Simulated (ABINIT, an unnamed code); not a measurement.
# CrF6 (R-3): Bethe-Salpeter spectra with ABINIT, part 2 of 3

Wanted: excitons and ε₂ of CrF6 (R-3), with cost.

ABINIT 10.8.3 and the unnamed code; PBEsol and many-body steps on it, plane waves. Known limits of the many-body steps: not at the basis limit; no spin polarisation; d states lean on the start; coarse k mesh; bindings not settled in the k mesh.

So far. Step 5 (Excitons): The lowest state lies at 1.973 eV, 3.041 eV under the direct gap. Step 6 (Triplet (no exchange term)): The lowest triplet lies at 1.729 eV; without spin-orbit coupling triplets are dark, so no spectrum is read.

## Step 7: Beyond Tamm-Dancoff

Level of this step: Bethe-Salpeter equation on PBEsol with a scissors shift, plane waves, norm-conserving pseudopotentials (ABINIT).

run.abi reads:

```
acell 3*1.0 Angstrom
rprim 
  2.402403871812 1.387028522093 4.369215055800
  -2.402403871812 1.387028522093 4.369215055800
  0.000000000000 -2.774057044186 4.369215055800
ntypat 2
znucl 24 9
natom 7
typat 1 2 2 2 2 2 2
xred 
  0.000000000000 0.000000000000 0.000000000000
  0.368598720000 0.081843300000 0.779004130000
  0.081843300000 0.779004130000 0.368598720000
  0.220995870000 0.631401280000 0.918156700000
  0.918156700000 0.220995870000 0.631401280000
  0.631401280000 0.918156700000 0.220995870000
  0.779004130000 0.368598720000 0.081843300000
pp_dirpath "pseudos"
pseudos "Cr.upf, F.upf"
ecut 43
ngkpt 2 2 2
nshiftk 1
shiftk 0 0 0
kptopt 1
chksymbreak 0
istwfk *1
occopt 1
irdwfk 1
optdriver 99
bs_calctype 1
mbpt_sciss 3.022 eV
bs_loband 16
nband 31
bs_exchange_term 1
bs_coulomb_term 11
bs_coupling 1
bs_algorithm 1
bs_freq_mesh 0 9 0.05 eV
zcut 0.15 eV
ecuteps 3.6
ecutwfn 21.5
inclvkb 2
irdscr 1
indata_prefix "in"
outdata_prefix "out"
tmpdata_prefix "tmp"
```

Run with:

```bash
OMP_NUM_THREADS=1 mpirun -n 4 abinit run.abi > log
```

Numbers of over 12 decimals in the logs are rounded to 6 here.

Output:

```text
.Version 10.8.3 of ABINIT. v10.8.2 released Aug 2026.

 Symmetries : space group R-3 (#148); Bravais hR (rhombohedral)
[... echo of the input left out ...]
== DATASET  1 ==================================================================
-   mpi_nproc: 4, omp_nthreads: 1 (-1 if OMP is not activated)

--- !DatasetInfo
iteration_state: {dtset: 1, }
dimensions: {natom: 7, nkpt: 4, mband: 31, nsppol: 1, nspinor: 1, nspden: 1, mpw: 2813, }
cutoff_energies: {ecut:  21.5, pawecutdg:  -1.0, }
electrons: {nelect:   5.60000000E+01, charge:   0.00000000E+00, occopt:   1.00000000E+00, tsmear:   1.00000000E-02, }

 Exciton: Calculation of dielectric properties by solving the Bethe-Salpeter equation
 in frequency domain and reciprocal space on a transitions basis set.
 Based on a program developed by L. Reining, V. Olevano, F. Sottile,
 S. Albrecht, and G. Onida. Incorporated in ABINIT by M. Giantomassi.

.Using double precision arithmetic ; gwpc =  8

[... cell and pseudopotentials left out ...]
--------------------------------------------------------------------------------

 ==== K-mesh for the wavefunctions ====
 Number of points in the irreducible wedge :     4
[... list of points left out ...]
 Together with  6 symmetry operations and time-reversal symmetry
 yields     8 points in the full Brillouin Zone.

 ==== Q-mesh for the screening function ====
 Number of points in the irreducible wedge :     4
[... list of points left out ...]
 Together with  6 symmetry operations and time-reversal symmetry
 yields     8 points in the full Brillouin Zone.

 vcoul_init : cutoff-mode = AUXILIARY_FUNCTION
 q-points for optical limit:   1
     1)      0.000010    0.000020    0.000030
 setmesh: FFT mesh size selected  =    30x   30x   30
          total number of points  =        27000

[...]
q = (  0.000000  0.000000  1.192823) [r.l.u.]
 q = (  0.722545 -0.722545  0.000000) [r.l.u.]
 q = (  0.417162  0.417162 -0.834323) [r.l.u.]
 q = (  1.314082  1.314082  1.314082) [r.l.u.]
 Number of electrons calculated from density =   55.9488; Expected =   56.0000
 average of density, n =  0.094909
 r_s =    1.3600
 omega_plasma =   29.7173 [eV]

. Writing resonant excitonic Hamiltonian on file out_BSR; file size=   0.00 [Gb].
. Writing coupling excitonic Hamiltonian on file out_BSC; file size=   0.00 [Gb].
. Direct diagonalization of the full excitonic Hamiltonian, Matrix size= 624
. Using LAPACK sequential version to solve FHv = ev with H positive definite.
 First excitonic eigenvalue:    1.98 [eV].
 Last  excitonic eigenvalue:    8.26 [eV].

 GW  direct gap       5.01  0.00 [eV]
 EXC direct gap       1.98  0.00 [eV]
 EXC binding energy   3.04  0.00 [eV]

 Excitonic eigenvalues up to the GW energy gap [eV]
313 (  1.98  0.00)
314 (  2.05  0.00)
315 (  2.05  0.00)
[...]
464 (  5.01  0.00)
465 (  5.01  0.00)

 Macroscopic dielectric function:
 omega [eV] <KS_RPA_nlf>  <GW_RPA_nlf>  <BSE>
   0.0000   4.8410   0.0000   2.8221   0.0000   2.3187  -0.0000
   0.0500   4.8423   0.0082   2.8222   0.0008   2.3189   0.0010
   0.1000   4.8463   0.0164   2.8226   0.0017   2.3194   0.0020
[...]
0.4000   4.9289   0.0685   2.8309   0.0067   2.3294   0.0082
   0.4500   4.9529   0.0781   2.8332   0.0075   2.3323   0.0092

 Writing KS-RPA macroscopic dielectric function without local fields to file: out_RPA_NLF_MDF
 Writing GW-RPA macroscopic dielectric function without local fields to file: out_GW_NLF_MDF
 Writing EXC Macroscopic dielectric function to file: out_EXC_MDF

== END DATASET(S) ==============================================================
================================================================================

 -outvars: echo values of variables after computation  --------
           etotal      0.0000000000E+00
            nband          31
             nkpt           4
          spgroup         148
 [... the other variables as echoed above ...]

 Calculation completed.
```

Numbers from this step:

```yaml
direct_gap_of_the_transition_levels: 5.014 eV
transitions_in_the_window: 312
lowest_state: 1.98 eV
binding_of_the_lowest_state_below_the_direct_gap: 3.034 eV
coulomb_term_of_one_mesh_cell: 1.364 eV
```

The lowest state lies at 1.980 eV, 3.034 eV under the direct gap.

The ε₂ has structure finer than the step of the table below, so its rows give means over 0.5 eV, whole bins alone (the curve runs from 0 to 9 eV). Peaks (eV: height): BSE 3.55: 2.37, 4.65: 5.85, 6.20: 3.27; no electron-hole interaction 5.55: 16.9; Kohn-Sham, no shift 2.50: 16.8.

Mean over the three Cartesian directions of q; broadening 0.15 eV; transition window only. Limits: finite bands, cutoff and mesh; no spin polarisation; d states lean on the start; coarse k mesh. ε₂ against photon energy; means over each step:

```csv
photon energy (eV),BSE,no electron-hole interaction,"Kohn-Sham, no shift"
0.5,0.0103,0.00839,0.0897
1.0,0.0229,0.0176,0.233
1.5,0.0425,0.0286,0.611
2.0,0.0886,0.0431,3.14
2.5,0.371,0.0637,13.7
3.0,0.533,0.0961,6.87
3.5,1.57,0.153,2.84
4.0,1.27,0.274,1.68
4.5,4.30,0.618,1.87
5.0,3.73,2.89,0.570
5.5,1.77,13.5,0.176
6.0,2.48,7.22,0.0932
6.5,1.82,2.95,0.0611
7.0,0.837,1.68,0.0435
7.5,0.196,1.93,0.0326
8.0,0.0843,0.611,0.0253
8.5,0.0515,0.192,0.0201
```

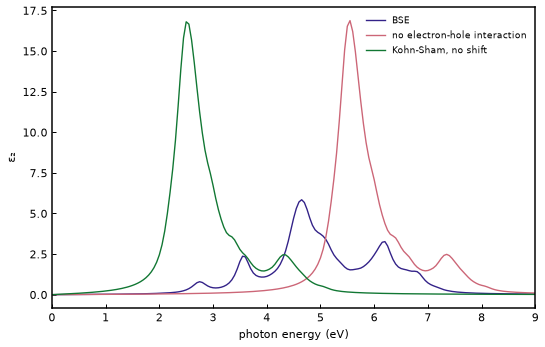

ε₂ against photon energy.

## Step 8: Dielectric constant by perturbation theory

This step: unnamed code; DFT, PBEsol, linear response to an electric field, plane waves, PAW.

The response to a uniform field gives ε∞, a yardstick for the screening that GW builds on its mesh.

input.yaml reads:

```yaml
crystal:
  lattice:
    - [2.4024038718, 1.3870285221, 4.3692150558]
    - [-2.4024038718, 1.3870285221, 4.3692150558]
    - [0.0, -2.7740570442, 4.3692150558]
  atoms:
    - { symbol: Cr, position: [0.0, 0.0, 0.0] }
    - { symbol: F, position: [0.36859872, 0.0818433, 0.77900413] }
    - { symbol: F, position: [0.0818433, 0.77900413, 0.36859872] }
    - { symbol: F, position: [0.22099587, 0.63140128, 0.9181567] }
    - { symbol: F, position: [0.9181567, 0.22099587, 0.63140128] }
    - { symbol: F, position: [0.63140128, 0.9181567, 0.22099587] }
    - { symbol: F, position: [0.77900413, 0.36859872, 0.0818433] }
kpoints:
  mp_grid: { grid: [6, 6, 6] }
hamiltonian:
  xc: pbesol
scf:
  occupations: { method: fixed }
dielectric: {}
```

Run with:

```bash
dft run input.yaml --threads 4 --pin off --max-ram 7372MiB --backend cpu --events-out ev --progress --plain --runs-dir out
```

Output:

```text
Engine: dft, aarch64-unknown-linux-gnu
Pseudopotentials: kind: paw
Pseudopotential: Cr, paw, valence charge 14, recommended cutoff 420 eV (normal), Cr.paw
Pseudopotential: F, paw, valence charge 7, recommended cutoff 420 eV (normal), F.paw
Functional definition: PBEsol
  exchange = pbesol_x
  correlation = pbesol_c
Crystal: 7 atoms, lattice volume = 87.355 Å³
[...]
site 3:
[...]
site 4:
[...]
site 5:
[...]
-0.27570   -0.47366   -0.73291
    site 6:
        -1.25096    0.00543    0.59371
         0.01841   -0.35241   -0.00590
         0.54805   -0.00193   -0.73291
  Z* charge neutrality: 9.406e-4 e pre-enforcement
  solved inside a basis spanned on kpoints, on 6×6×6 k-points, its susceptibility summed on 10×10×10: ε∞ is read to err by 7.8e-3, Z* by 1.7e-2 e (field_mesh: kpoints solves on kpoints); Z* is corrected for what the basis lacks
[key lines of the parts left out:]
SCF converged after 10 iterations
Free energy (F): -8149.380296 eV
Fermi energy:    -0.468279 eV
```

It took 67 s on 4 threads; peak memory 1.5 GiB; 4.3 min of CPU time.

The field response gives a mean ε∞ of 3.23, which the model screening below takes as its input.

## Step 9: Model screening

This step: ABINIT 10.8.3; Bethe-Salpeter equation on PBEsol with a scissors shift, plane waves, norm-conserving pseudopotentials.

run.abi, as its differences from that of step 7:

```diff
@@ -31,9 +31,9 @@
 mbpt_sciss 3.022 eV
-bs_loband 16
-nband 31
+bs_loband 11
+nband 33
 bs_exchange_term 1
-bs_coulomb_term 11
-bs_coupling 1
-bs_algorithm 1
-bs_freq_mesh 0 9 0.05 eV
+bs_coulomb_term 21
+bs_coupling 0
+bs_algorithm 2
+bs_freq_mesh 0 11 0.1 eV
 zcut 0.15 eV
@@ -42,3 +42,6 @@
 inclvkb 2
-irdscr 1
+mdf_epsinf 3.23
+irdden 1
+bs_haydock_niter 300
+bs_haydock_tol -0.02 0
 indata_prefix "in"
```

Run with:

```bash
OMP_NUM_THREADS=1 mpirun -n 4 abinit run.abi > log
```

Output:

```text
.Version 10.8.3 of ABINIT. v10.8.2 released Aug 2026.

 Symmetries : space group R-3 (#148); Bravais hR (rhombohedral)
[... echo of the input left out ...]
== DATASET  1 ==================================================================
-   mpi_nproc: 4, omp_nthreads: 1 (-1 if OMP is not activated)

--- !DatasetInfo
iteration_state: {dtset: 1, }
dimensions: {natom: 7, nkpt: 4, mband: 33, nsppol: 1, nspinor: 1, nspden: 1, mpw: 2813, }
cutoff_energies: {ecut:  21.5, pawecutdg:  -1.0, }
[...]
0.1000   5.7705   0.0170   3.4588   0.0019   2.8422   0.0014
   0.2000   5.7873   0.0343   3.4606   0.0037   2.8436   0.0028
[...]
0.8000   6.1577   0.1652   3.4983   0.0154   2.8726   0.0120
   0.9000   6.2757   0.1966   3.5092   0.0175   2.8812   0.0138

== END DATASET(S) ==============================================================
================================================================================

 -outvars: echo values of variables after computation  --------
           etotal      0.0000000000E+00
            nband          33
             nkpt           4
          spgroup         148
 [... the other variables as echoed above ...]

 Calculation completed.
```

This step gave:

```yaml
direct_gap_of_the_transition_levels: 5.014 eV
transitions_in_the_window: 720
coulomb_term_of_one_mesh_cell: 1.427 eV
```

The ε₂ has structure finer than the step of the table below, so its rows give means over 1 eV, whole bins alone (the curve runs from 0 to 10.9 eV). Peaks (eV: height): BSE 3.5: 1.50, 4.5: 4.04, 8.1: 0.725; no electron-hole interaction 5.5: 16.6, 8.9: 4.80, 10.7: 5.26; Kohn-Sham, no shift 2.5: 16.8, 5.8: 4.86, 7.7: 5.18.

Mean over the three Cartesian directions of q; broadening 0.15 eV; transition window only. Limits: finite bands, cutoff and mesh; no spin polarisation; d states lean on the start; coarse k mesh; exciton not shown settled in the k mesh. The ε₂ by photon energy; means over each step:

```csv
photon energy (eV),BSE,no electron-hole interaction,"Kohn-Sham, no shift"
1,0.0159,0.0199,0.265
2,0.0481,0.0483,4.94
3,0.427,0.107,7.98
4,1.94,0.310,2.07
5,2.05,4.63,1.10
6,0.541,8.29,3.34
7,0.341,2.10,3.06
8,0.638,1.12,2.55
9,0.484,3.32,0.191
10,0.302,3.04,0.0677
```

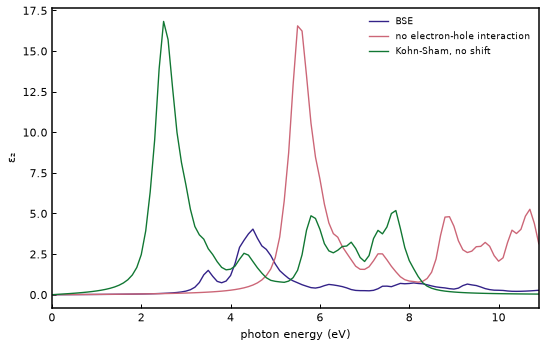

ε₂, plotted against photon energy.

## Step 10: Empty states on the mesh, 4×4×4 mesh, 47 bands

This step: DFT, PBEsol, plane waves, norm-conserving pseudopotentials.

run.abi, as its differences from that of step 9:

```diff
@@ -20,28 +20,15 @@
 ecut 43
-ngkpt 2 2 2
+ngkpt 4 4 4
 nshiftk 1
-shiftk 0 0 0
-kptopt 1
+shiftk 0.11 0.21 0.31
+kptopt 3
 chksymbreak 0
+iscf -2
+irdden 1
 istwfk *1
-occopt 1
-irdwfk 1
-optdriver 99
-bs_calctype 1
-mbpt_sciss 3.022 eV
-bs_loband 11
-nband 33
-bs_exchange_term 1
-bs_coulomb_term 21
-bs_coupling 0
-bs_algorithm 2
-bs_freq_mesh 0 11 0.1 eV
-zcut 0.15 eV
-ecuteps 3.6
-ecutwfn 21.5
-inclvkb 2
-mdf_epsinf 3.23
-irdden 1
-bs_haydock_niter 300
-bs_haydock_tol -0.02 0
+nband 47
+nbdbuf 4
+tolwfr 1e-09
+nstep 60
+prtvol 0
 indata_prefix "in"
```

Output:

```text
.Version 10.8.3 of ABINIT. v10.8.2 released Aug 2026.

 Symmetries : space group R-3 (#148); Bravais hR (rhombohedral)
[... echo of the input left out ...]
== DATASET  1 ==================================================================
-   mpi_nproc: 4, omp_nthreads: 1 (-1 if OMP is not activated)

--- !DatasetInfo
iteration_state: {dtset: 1, }
dimensions: {natom: 7, nkpt: 64, mband: 47, nsppol: 1, nspinor: 1, nspden: 1, mpw: 7979, }
cutoff_energies: {ecut:  43.0, pawecutdg:  -1.0, }
[...]
-0.10562   -0.10467   -0.10057   -0.10025   -0.02244   -0.01537   -0.01516    0.10632
   0.10645    0.29018    0.49750    0.53369    0.56249    0.56718    0.58290    0.58949
   0.59302    0.60735    0.61262    0.66936    0.68041    0.69287    0.70000
 prteigrs : prtvol=0 or 1, do not print more k-points.

== END DATASET(S) ==============================================================
================================================================================

 -outvars: echo values of variables after computation  --------
            nband          47
             nkpt          64
          spgroup         148
 [... the other variables as echoed above ...]

 Calculation completed.
```

This step gave:

* gap: 1.949 eV
* k of the valence top: -0.4725, 0.0525, -0.4225
* k of the conduction bottom: 0.0275, 0.0525, 0.0775
* least direct gap: 1.998 eV
* k points computed: 64
* lowest point of the top converged band, above the valence top: 19.23 eV

On this mesh the gap is 1.949 eV.

## Step 11: Denser, shifted k mesh (4×4×4)

This step: Bethe-Salpeter equation on PBEsol with a scissors shift, plane waves, norm-conserving pseudopotentials.

run.abi, as its differences from that of step 10:

```diff
@@ -25,10 +25,23 @@
 chksymbreak 0
-iscf -2
+istwfk *1
+occopt 1
+irdwfk 1
+optdriver 99
+bs_calctype 1
+mbpt_sciss 3.022 eV
+bs_loband 11
+nband 33
+bs_exchange_term 1
+bs_coulomb_term 21
+bs_coupling 0
+bs_algorithm 2
+bs_freq_mesh 0 11 0.1 eV
+zcut 0.15 eV
+ecuteps 3
+ecutwfn 21.5
+inclvkb 2
+mdf_epsinf 3.23
 irdden 1
-istwfk *1
-nband 47
-nbdbuf 4
-tolwfr 1e-09
-nstep 60
-prtvol 0
+bs_haydock_niter 300
+bs_haydock_tol -0.02 0
 indata_prefix "in"
```

Output:

```text
.Version 10.8.3 of ABINIT. v10.8.2 released Aug 2026.

 Symmetries : space group R-3 (#148); Bravais hR (rhombohedral)
[... echo of the input left out ...]
== DATASET  1 ==================================================================
-   mpi_nproc: 4, omp_nthreads: 1 (-1 if OMP is not activated)

--- !DatasetInfo
iteration_state: {dtset: 1, }
dimensions: {natom: 7, nkpt: 64, mband: 33, nsppol: 1, nspinor: 1, nspden: 1, mpw: 2822, }
cutoff_energies: {ecut:  21.5, pawecutdg:  -1.0, }
[...]
0.1000   5.0695   0.0130   3.1575   0.0015   2.5641   0.0010
   0.2000   5.0824   0.0263   3.1591   0.0031   2.5651   0.0020
[...]
0.8000   5.3645   0.1248   3.1901   0.0127   2.5855   0.0084
   0.9000   5.4536   0.1480   3.1991   0.0144   2.5915   0.0097

== END DATASET(S) ==============================================================
================================================================================

 -outvars: echo values of variables after computation  --------
           etotal      0.0000000000E+00
            nband          33
             nkpt          64
          spgroup         148
 [... the other variables as echoed above ...]

 Calculation completed.
```

Numbers from this step:

- direct gap of the transition levels: 5.020 eV
- transitions in the window: 5760
- Coulomb term of one mesh cell: 0.7133 eV

The ε₂ has structure finer than the step of the table below, so its rows give means over 1 eV, whole bins alone (the curve runs from 0 to 10.9 eV). Peaks (eV: height): BSE 3.4: 0.753, 4.3: 2.34, 7.8: 0.634; no electron-hole interaction 5.6: 10.6, 7.3: 2.63, 9.0: 4.30, 10.5: 6.00; Kohn-Sham, no shift 2.6: 10.7, 4.3: 2.64, 6.0: 4.30, 7.5: 6.03.

Mean over the three Cartesian directions of q; broadening 0.15 eV; transition window only. Limits: finite bands, cutoff and mesh; no spin polarisation; d states lean on the start; exciton not shown settled in the k mesh. ε₂ against photon energy; means over each step:

```csv
photon energy (eV),BSE,no electron-hole interaction,"Kohn-Sham, no shift"
1,0.0112,0.0164,0.198
2,0.0327,0.0395,3.03
3,0.262,0.0853,7.96
4,1.29,0.236,1.95
5,1.37,2.86,0.968
6,0.354,8.11,3.34
7,0.377,1.98,3.01
8,0.604,0.996,2.49
9,0.318,3.30,0.203
10,0.356,2.95,0.0688
```

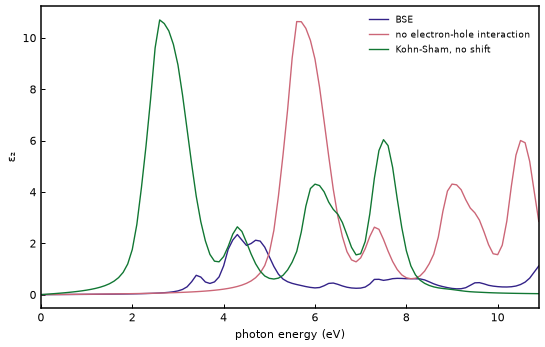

ε₂ against photon energy.

## Step 12: Empty states on the mesh, 4×4×4 mesh, 47 bands

This step: DFT, PBEsol, plane waves, norm-conserving pseudopotentials.

run.abi, as its differences from that of step 11:

```diff
@@ -25,23 +25,10 @@
 chksymbreak 0
+iscf -2
+irdden 1
 istwfk *1
-occopt 1
-irdwfk 1
-optdriver 99
-bs_calctype 1
-mbpt_sciss 3.022 eV
-bs_loband 11
-nband 33
-bs_exchange_term 1
-bs_coulomb_term 21
-bs_coupling 0
-bs_algorithm 2
-bs_freq_mesh 0 11 0.1 eV
-zcut 0.15 eV
-ecuteps 3
-ecutwfn 21.5
-inclvkb 2
-mdf_epsinf 3.23
-irdden 1
-bs_haydock_niter 300
-bs_haydock_tol -0.02 0
+nband 47
+nbdbuf 4
+tolwfr 1e-09
+nstep 60
+prtvol 0
 indata_prefix "in"
```

Output:

```text
.Version 10.8.3 of ABINIT. v10.8.2 released Aug 2026.

 Symmetries : space group R-3 (#148); Bravais hR (rhombohedral)
[... echo of the input left out ...]
== DATASET  1 ==================================================================
-   mpi_nproc: 4, omp_nthreads: 1 (-1 if OMP is not activated)

--- !DatasetInfo
iteration_state: {dtset: 1, }
dimensions: {natom: 7, nkpt: 64, mband: 47, nsppol: 1, nspinor: 1, nspden: 1, mpw: 7979, }
cutoff_energies: {ecut:  43.0, pawecutdg:  -1.0, }
[...]
-0.10562   -0.10467   -0.10057   -0.10025   -0.02244   -0.01537   -0.01516    0.10632
   0.10645    0.29018    0.49750    0.53369    0.56249    0.56718    0.58290    0.58949
   0.59302    0.60735    0.61262    0.66936    0.68041    0.69287    0.70000
 prteigrs : prtvol=0 or 1, do not print more k-points.

== END DATASET(S) ==============================================================
================================================================================

 -outvars: echo values of variables after computation  --------
            nband          47
             nkpt          64
          spgroup         148
 [... the other variables as echoed above ...]

 Calculation completed.
```

Numbers from this step:

| Property | Result |
| --- | --- |
| gap | 1.949 eV |
| k of the valence top | -0.4725, 0.0525, -0.4225 |
| k of the conduction bottom | 0.0275, 0.0525, 0.0775 |
| least direct gap | 1.998 eV |
| k points computed | 64 |
| lowest point of the top converged band, above the valence top | 19.23 eV |

On this mesh the gap is 1.949 eV.

## Step 13: Denser, shifted k mesh (4×4×4)

This step: Bethe-Salpeter equation on PBEsol with a scissors shift, plane waves, norm-conserving pseudopotentials.

run.abi, as its differences from that of step 12:

```diff
@@ -25,10 +25,23 @@
 chksymbreak 0
-iscf -2
+istwfk *1
+occopt 1
+irdwfk 1
+optdriver 99
+bs_calctype 1
+mbpt_sciss 3.022 eV
+bs_loband 11
+nband 33
+bs_exchange_term 1
+bs_coulomb_term 21
+bs_coupling 0
+bs_algorithm 2
+bs_freq_mesh 0 11 0.1 eV
+zcut 0.15 eV
+ecuteps 3
+ecutwfn 21.5
+inclvkb 2
+mdf_epsinf 3.23
 irdden 1
-istwfk *1
-nband 47
-nbdbuf 4
-tolwfr 1e-09
-nstep 60
-prtvol 0
+bs_haydock_niter 300
+bs_haydock_tol -0.02 0
 indata_prefix "in"
```

Output:

```text
.Version 10.8.3 of ABINIT. v10.8.2 released Aug 2026.

 Symmetries : space group R-3 (#148); Bravais hR (rhombohedral)
[... echo of the input left out ...]
== DATASET  1 ==================================================================
-   mpi_nproc: 4, omp_nthreads: 1 (-1 if OMP is not activated)

--- !DatasetInfo
iteration_state: {dtset: 1, }
dimensions: {natom: 7, nkpt: 64, mband: 33, nsppol: 1, nspinor: 1, nspden: 1, mpw: 2822, }
cutoff_energies: {ecut:  21.5, pawecutdg:  -1.0, }
[...]
0.1000   5.0695   0.0130   3.1575   0.0015   2.5641   0.0010
   0.2000   5.0824   0.0263   3.1591   0.0031   2.5651   0.0020
[...]
0.8000   5.3645   0.1248   3.1901   0.0127   2.5855   0.0084
   0.9000   5.4536   0.1480   3.1991   0.0144   2.5915   0.0097

== END DATASET(S) ==============================================================
================================================================================

 -outvars: echo values of variables after computation  --------
           etotal      0.0000000000E+00
            nband          33
             nkpt          64
          spgroup         148
 [... the other variables as echoed above ...]

 Calculation completed.
```

Numbers from this step:

```yaml
direct_gap_of_the_transition_levels: 5.020 eV
transitions_in_the_window: 5760
coulomb_term_of_one_mesh_cell: 0.7133 eV
```

[end of part 2 of 3]

[Paths, hosts, dates, memory and timing lines, banners, echoed tables and standing remarks are left out of the program output.]

[Logs are printed without paths, hosts, clocks, repeated set-up lines and the standing remarks that a program may print on its own settings, such as how far it seeks lower states.]

[Runs of the session that timed out or met a known fault of the program may be left out.]

[Hosts, paths, dates, database ids (printed as entryN), source tags and the programs' standing remarks are cut or masked in the printed files.]

[G0W0 gaps are taken among the corrected bands and points alone; a level outside them can change the order at an edge.]

[Where the unnamed code stands beside ABINIT at settings called matched, ABINIT's density can come from a denser mesh and the files from another edition; pairs whose starting gaps differed by over 0.03 eV were left out, so agreement reads better than it is.]
